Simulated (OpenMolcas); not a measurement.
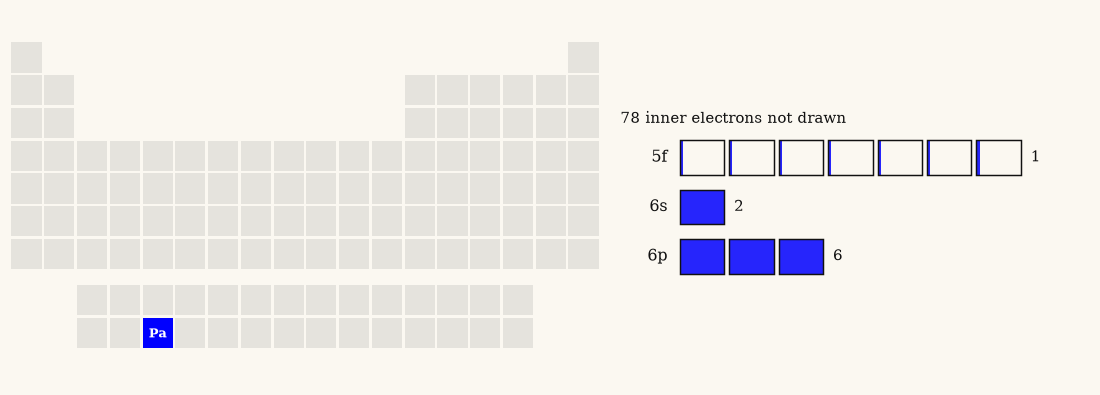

Fig. 1: Left, the place of protactinium in the periodic table; right, the outer shells of the leading configuration of the lowest level: a box for each of the 2l + 1 orbitals, shaded by the share of the shell that is filled, with the electron count at the right.

## Run report: Pa⁴⁺, multiconfigurational calculation

Pa⁴⁺, among 8 point charges of −2 e at 2.6 Å, cube (Oh), whose field is part of the energies. Computed at this level: state-averaged SS-CASPT2, IPEA shift 0.25, imaginary shift 0.1 hartree, closed shells 6s 6p correlated, active space 1 electron in the shell 5f, basis ANO-RCC-VDZP, DKH2 scalar Hamiltonian, spin-orbit coupling by RASSI with atomic mean-field integrals (OpenMolcas).

Summary:

```
                                 quantity                                                                 value
                                  outcome                                                             converged
      energy of the lowest spin-free term                                                  −27188.61137 hartree
    energy of the lowest spin-orbit level                                                  −27188.62678 hartree
                CASPT2 correlation energy                                                       −0.1541 hartree
largest spread among components of a term                                                              5.4 cm⁻¹
                  lowest reference weight                                                                 0.954
                                 hardware  1 thread of Arm Neoverse V1, 24 GiB of memory available, shared host
                                wall time                                                                 1.9 s
```

Notes:

Limits: point charges have no covalency.

The input:
```
&GATEWAY
Coord
1

Pa 0.0 0.0 0.0
Basis=ANO-RCC-VDZP
Group=XYZ
NoMove
AngMom=0.0 0.0 0.0
AMFI
XField
4 Angstrom 0
1.501111 1.501111 1.501111 -2.000000
1.501111 1.501111 -1.501111 -2.000000
1.501111 -1.501111 1.501111 -2.000000
1.501111 -1.501111 -1.501111 -2.000000
&SEWARD
&RASSCF
FileOrb=start.orb
Symmetry=2
Spin=2
nActEl=1 0 0
Inactive=21 22
Ras2=0 7
CIRoot=7 7 1
SDav=7
CIMx=300
Iter=120 100
PrWF=0.3
OrbListing=Nothing
MaxOrb=0
>>> COPY $Project.JobIph JOB001
&RASSI
NrOfJobIphs=1 7
1 2 3 4 5 6 7
IphNames
JOB001
EJob
SpinOrbit
DIPRint=1.0
SOCoupling=1000.0
Subsets=2
Property=9
'ANGMOM' 1 'ANGMOM' 2 'ANGMOM' 3 'MLTPL  1' 1 'MLTPL  1' 2 'MLTPL  1' 3
'AMFI' 1 'AMFI' 2 'AMFI' 3
SOProperty=3
'ANGMOM' 1 'ANGMOM' 2 'ANGMOM' 3
>>> COPY JOB001 $Project.JobIph
&CASPT2
Multistate=7 1 2 3 4 5 6 7
NoMult
Frozen=20 19
IPEA=0.25
Imaginary=0.1
MaxIter=60
WThr=0.0 0.3 0.05
PrWF=0.5
NoMix
```

The file start.orb holds starting orbitals from an earlier step. A driver script formed the levels outside the program, from RASSI's spin-orbit matrix and the CASPT2 energies (for multi-state variants, the effective Hamiltonian), averaged over the components of each term or state. The log and the time are those of the CASPT2 step.

Command:
```bash
OMP_NUM_THREADS=1 MOLCAS_MEM=2252 MOLCAS_PROJECT=a pymolcas a.inp > a.log  # once for each step of the input, in one work folder
```

The program's output (extracts):
```
--- CASPT2 ---
Orbital specifications:
      -----------------------

      Symmetry species                           1   2
                                                ag  au
      Frozen orbitals                           20  19
      Inactive orbitals                          1   3
      Active orbitals                            0   7
      Secondary orbitals                        21  13
      Deleted orbitals                           0   0
      Number of basis functions                 42  42
Type of calculation                        SS-CASPT2
      Fock operator                              state-specific
      IPEA shift                                 0.25
      Real shift                                 0.00
      Imaginary shift                            0.10
      The input orbitals will be transformed to quasi-canonical
Reference energy:      -27188.4572335731
      E2 (Non-variational):      -0.1539765951
      Shift correction:          -0.0001634677
      E2 (Variational):          -0.1541400628
      Total energy:          -27188.6113736359
      Residual norm:              0.0000001209
      Reference weight:           0.95420
      Contributions to the CASPT2 correlation energy
      Active & Virtual Only:          0.0000000000
      One Inactive Excited:          -0.0336753085
      Two Inactive Excited:          -0.1203012866
Reference energy:      -27188.4572335731
      E2 (Non-variational):      -0.1539845599
      Shift correction:          -0.0001637719
      E2 (Variational):          -0.1541483318
      Total energy:          -27188.6113819049
      Residual norm:              0.0000001209
      Reference weight:           0.95418
      Contributions to the CASPT2 correlation energy
      Active & Virtual Only:          0.0000000000
      One Inactive Excited:          -0.0336919602
      Two Inactive Excited:          -0.1202925998
::    CASPT2 Root  1     Total energy: -27188.61137364
::    CASPT2 Root  2     Total energy: -27188.61138190
::    CASPT2 Root  3     Total energy: -27188.61136763
::    CASPT2 Root  4     Total energy: -27188.60817097
::    CASPT2 Root  5     Total energy: -27188.60816568
::    CASPT2 Root  6     Total energy: -27188.60819009
::    CASPT2 Root  7     Total energy: -27188.59742326
```

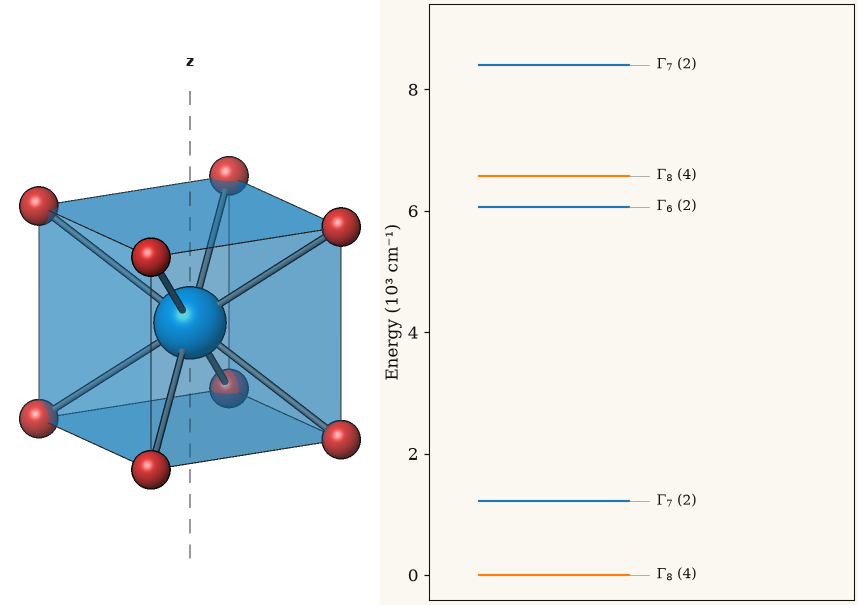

Fig. 2: Pa⁴⁺ (5f) among 8 point charges of −2 e at 2.6 Å, arranged as: cube (Oh), with its levels. Labels give the representation in O, Td, D4 or D3 as the site allows (double group for half-integer spin) where it could be assigned and, in brackets, the degeneracy; spin-free states, where drawn, share the zero of the spin-orbit levels. The ground level is Γ₈, 4-fold degenerate, 100 % from states of spin multiplicity 2, effective J = 2.50, with |mJ| = 1/2 the largest share (50 %). The next level lies at 1,210 cm⁻¹ (Γ₇). The lowest J multiplet spreads over 1,210 cm⁻¹.
